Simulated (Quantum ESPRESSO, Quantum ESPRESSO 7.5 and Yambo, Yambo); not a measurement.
# MgSiP2 (I-42d): G0W0 with Yambo, start to end

How does a plane-wave GW calculation on MgSiP2 (I-42d) run from the first input to the gap?

Program: Quantum ESPRESSO 7.5 and Yambo 5.3.0. Level of theory: LDA and many-body steps on it, plane waves. Results are calculated unless marked as measured.

**Experimental background.**

- Gap 2.34 eV: optical gap from short-wave transmission cut-off at 0.53 um; UV-vis-NIR transmittance; bulk crystal (BaCl2 flux-grown crystal, polished wafer 0.5 mm thick) (“Uncovering a Vital Band Gap Mechanism of Pnictides”, 2022, pmc:9109059).

## (1) The structure

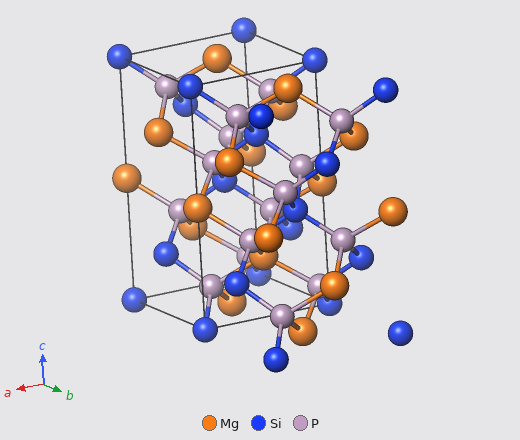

The starting structure, seen from a free direction (magnesium orange, silicon blue, phosphorus pink). 1×2×1 cells are drawn. This picture shows the conventional cell, with its axes. Bonds to atoms that aren't drawn are left out. Some periodic images of atoms are drawn too.

Geometry: measured (diffraction); atoms relaxed with LDA. The runs that relaxed it are not among those shown.

## (2) Ground state

This step: Quantum ESPRESSO 7.5; DFT, LDA, plane waves, norm-conserving pseudopotentials.

The ground-state density comes first.

Input file pw.in:

```
&control
  calculation = 'scf'
  prefix = 'x'
  outdir = 'o'
  pseudo_dir = 'pseudo'
/
&system
  ibrav = 0
  nat = 8
  ntyp = 3
  ecutwfc = 76.0
  nbnd = 32
  force_symmorphic = .true.
/
&electrons
  conv_thr = 1e-10
  electron_maxstep = 80
  mixing_beta = 0.5
/
ATOMIC_SPECIES
  Mg 24.305 Mg.upf
  Si 28.085 Si.upf
  P 30.974 P.upf
CELL_PARAMETERS angstrom
  -2.8605000000 2.8605000000 5.0475000000
  2.8605000000 -2.8605000000 5.0475000000
  2.8605000000 2.8605000000 -5.0475000000
ATOMIC_POSITIONS crystal
  Mg 0.5000000000 0.5000000000 0.0000000000
  Mg 0.2500000000 0.7500000000 0.5000000000
  Si 0.0000000000 0.0000000000 0.0000000000
  Si 0.7500000000 0.2500000000 0.5000000000
  P 0.3750000000 0.3322693242 0.4572693242
  P 0.6677306758 0.1250000000 1.0427306758
  P 0.8750000000 0.9177306758 0.5427306758
  P 0.0822693242 0.6250000000 -0.0427306758
K_POINTS automatic
  6 6 6 0 0 0
```

The run is started by

```bash
> OMP_NUM_THREADS=1 mpirun -n 32 pw.x -nk 8 -in pw.in > pw.out
```

The program printed:

```text
Program PWSCF v.7.5 starts

     This program is part of the open-source Quantum ESPRESSO suite
     for quantum simulation of materials; please cite
         "P. Giannozzi et al., J. Phys.:Condens. Matter 21 395502 (2009);
         "P. Giannozzi et al., J. Phys.:Condens. Matter 29 465901 (2017);
         "P. Giannozzi et al., J. Chem. Phys. 152 154105 (2020);
     in publications or presentations arising from this work. More details at
     Message from routine setup:
     using ibrav=0 with symmetry is DISCOURAGED, use correct ibrav instead

     bravais-lattice index     =            0
     lattice parameter (alat)  =      12.2238  a.u.
     unit-cell volume          =    1114.8510 (a.u.)^3
     number of atoms/cell      =            8
     number of atomic types    =            3
     number of electrons       =        48.00
     number of Kohn-Sham states=           32
     kinetic-energy cutoff     =      76.0000  Ry
     charge density cutoff     =     304.0000  Ry
     scf convergence threshold =      1.0E-10
     mixing beta               =       0.5000
     number of iterations used =            8  plain     mixing
     Exchange-correlation= SLA  PW   NOGX NOGC
                           (   1   4   0   0   0   0   0)

     celldm(1)=  12.223793  celldm(2)=   0.000000  celldm(3)=   0.000000
     celldm(4)=   0.000000  celldm(5)=   0.000000  celldm(6)=   0.000000

     crystal axes: (cart. coord. in units of alat)
               a(1) = (  -0.442216   0.442216   0.780314 )
               a(2) = (   0.442216  -0.442216   0.780314 )
               a(3) = (   0.442216   0.442216  -0.780314 )

     reciprocal axes: (cart. coord. in units 2 pi/alat)
               b(1) = (  0.000000  1.130668  0.640768 )
               b(2) = (  1.130668  0.000000  0.640768 )
               b(3) = (  1.130668  1.130668  0.000000 )
     Pseudo is Norm-conserving, Zval = 10.0
     Generated using ONCVPSP code by D. R. Hamann
     Using radial grid of 1510 points,  4 beta functions with:
     Pseudo is Norm-conserving + core correction, Zval =  4.0
     Generated using ONCVPSP code by D. R. Hamann
     Using radial grid of 1510 points,  6 beta functions with:
     Pseudo is Norm-conserving + core correction, Zval =  5.0
     Generated using ONCVPSP code by D. R. Hamann
     Using radial grid of 1298 points,  6 beta functions with:
     Mg               10.00    24.30500     Mg( 1.00)
     Si                4.00    28.08500     Si( 1.00)
     P                 5.00    30.97400     P ( 1.00)

      4 Sym. Ops. (no inversion) found

   Cartesian axes

     site n.     atom                  positions (alat units)
         1        Mg     tau(   1) = (   0.0000000   0.0000000   0.7803136  )
         2        Mg     tau(   2) = (   0.4422164  -0.0000000   0.3901568  )
         3        Si     tau(   3) = (   0.0000000   0.0000000   0.0000000  )
         4        Si     tau(   4) = (   0.0000000   0.4422164   0.3901568  )
         5        P      tau(   5) = (   0.1833158   0.2211082   0.1950784  )
         6        P      tau(   6) = (   0.2211082   0.7011170  -0.1950784  )
         7        P      tau(   7) = (   0.2589006   0.2211082   0.9753920  )
         8        P      tau(   8) = (   0.2211082  -0.2589006   0.5852352  )

     number of k points=    36
                       cart. coord. in units 2pi/alat
        k(    1) = (   0.0000000   0.0000000   0.0000000), wk =   0.0092593
        k(    2) = (   0.1884447   0.1884447   0.0000000), wk =   0.0370370
        k(    3) = (   0.3768894   0.3768894   0.0000000), wk =   0.0370370
        k(    4) = (  -0.5653341  -0.5653341   0.0000000), wk =   0.0185185
        k(    5) = (   0.1884447   0.0000000   0.1067947), wk =   0.0740741
        k(    6) = (   0.3768894   0.1884447   0.1067947), wk =   0.0740741
        k(    7) = (   0.5653341   0.3768894   0.1067947), wk =   0.0740741
        k(    8) = (   0.3768894   0.0000000   0.2135893), wk =   0.0740741
        k(    9) = (   0.5653341   0.1884447   0.2135893), wk =   0.0740741
        k(   10) = (   0.7537788   0.3768894   0.2135893), wk =   0.0740741
     [... 24 further rows ...]
        k(   35) = (  -0.3768894  -0.9422235   0.1067947), wk =   0.0740741
        k(   36) = (   0.5653341   0.1884447   0.0000000), wk =   0.0370370

     Dense  grid:    99677 G-vectors     FFT dimensions: (  72,  72,  72)

     Initial potential from superposition of free atoms

     starting charge      47.9969, renormalised to      48.0000
     Starting wfcs are   34 randomized atomic wfcs

     per-process dynamical memory:    36.0 Mb

     Self-consistent Calculation

     iteration #  1     ecut=    76.00 Ry     beta= 0.50

     Threshold (ethr) on eigenvalues was too large:
     Diagonalizing with lowered threshold

     total energy              =    -310.00768720 Ry
     estimated scf accuracy    <       0.35188487 Ry

     iteration #  2     ecut=    76.00 Ry     beta= 0.50

     total energy              =    -310.05593594 Ry
     estimated scf accuracy    <       0.02547283 Ry

     iteration #  3     ecut=    76.00 Ry     beta= 0.50

     total energy              =    -310.05607590 Ry
     estimated scf accuracy    <       0.00430705 Ry

     iteration #  4     ecut=    76.00 Ry     beta= 0.50

     total energy              =    -310.05627197 Ry
     estimated scf accuracy    <       0.00007488 Ry

     iteration #  5     ecut=    76.00 Ry     beta= 0.50

     total energy              =    -310.05630374 Ry
     estimated scf accuracy    <       0.00000555 Ry

     iteration #  6     ecut=    76.00 Ry     beta= 0.50

     total energy              =    -310.05630440 Ry
     estimated scf accuracy    <       0.00000106 Ry

     iteration #  7     ecut=    76.00 Ry     beta= 0.50

     total energy              =    -310.05630473 Ry
     estimated scf accuracy    <       0.00000037 Ry

     iteration #  8     ecut=    76.00 Ry     beta= 0.50

     total energy              =    -310.05630479 Ry
     estimated scf accuracy    <          2.6E-09 Ry

     iteration #  9     ecut=    76.00 Ry     beta= 0.50

     total energy              =    -310.05630480 Ry
     estimated scf accuracy    <          7.8E-10 Ry

     iteration # 10     ecut=    76.00 Ry     beta= 0.50

     End of self-consistent calculation

          k = 0.0000 0.0000 0.0000 ( 12431 PWs)   bands (ev):

   -69.0124 -69.0122 -36.4808 -36.4789 -36.4297 -36.4297 -36.4285 -36.4285
    -7.1508  -4.2590  -4.2590  -4.0645  -3.0740   0.2877   1.0238   1.0238
     1.3529   2.0119   2.4130   3.4588   3.4588   4.8938   4.8938   5.2150
     6.3820   7.4412   7.9837   8.9982   8.9982   9.0625  10.2750  10.2750

          k = 0.1884 0.1884 0.0000 ( 12429 PWs)   bands (ev):

   -69.0124 -69.0123 -36.4807 -36.4791 -36.4295 -36.4295 -36.4286 -36.4286
    -6.9998  -4.6939  -4.3749  -4.1220  -2.6211  -0.1331   1.0204   1.4230
     1.7715   1.8500   2.7331   3.4717   3.5479   4.1040   4.7656   4.8060
     6.8509   8.3570   8.3711   8.9788   9.1134   9.3955   9.9705  10.0006

          k = 0.3769 0.3769 0.0000 ( 12485 PWs)   bands (ev):

   -69.0123 -69.0123 -36.4804 -36.4795 -36.4294 -36.4294 -36.4290 -36.4288
    -6.5812  -5.3542  -4.5465  -4.3265  -1.8927  -0.6995   1.0865   1.4075
     1.7231   2.6969   2.8221   3.6372   3.8550   3.9769   4.5213   4.6769
     7.5045   8.0404   8.7185   8.9760   9.2237   9.2834   9.4424  10.6399

          k =-0.5653-0.5653 0.0000 ( 12458 PWs)   bands (ev):

     [... further k-points ...]

     highest occupied, lowest unoccupied level (ev):     5.2150    6.3820

!    total energy              =    -310.05630480 Ry
     estimated scf accuracy    <          3.8E-11 Ry

     The total energy is the sum of the following terms:
     one-electron contribution =    -198.04558900 Ry
     hartree contribution      =     105.81988119 Ry
     xc contribution           =     -53.52620838 Ry
     ewald contribution        =    -164.30438860 Ry

     convergence has been achieved in  10 iterations

     XML data file, charge density, pseudopotentials, collected wavefunctions

=------------------------------------------------------------------------------=
   JOB DONE.
=------------------------------------------------------------------------------=
```

Run time: 15 s. Hardware: 32 MPI ranks of Arm Neoverse V2, shared host; peak memory 2.4 GiB.

This step gave:

```yaml
total_energy: -4218.5309 eV
gap: 1.167 eV
k_of_the_valence_top: 0, 0, 0
k_of_the_conduction_bottom: 0, 0, 0
least_direct_gap: 1.167 eV
```

The gap is direct, at Γ.

(Part 1 of 3 ends here.)

[Paths, hosts, dates, memory and timing lines, banners, echoed tables and standing remarks are left out of the program output.]

[Logs are printed without paths, hosts, clocks, repeated set-up lines and the standing remarks that a program may print on its own settings, such as how far it seeks lower states.]

[Runs of the session that timed out or met a known fault of the program may be left out.]

[Hosts, paths, dates, database ids (printed as entryN), source tags and the programs' standing remarks are cut or masked in the printed files.]
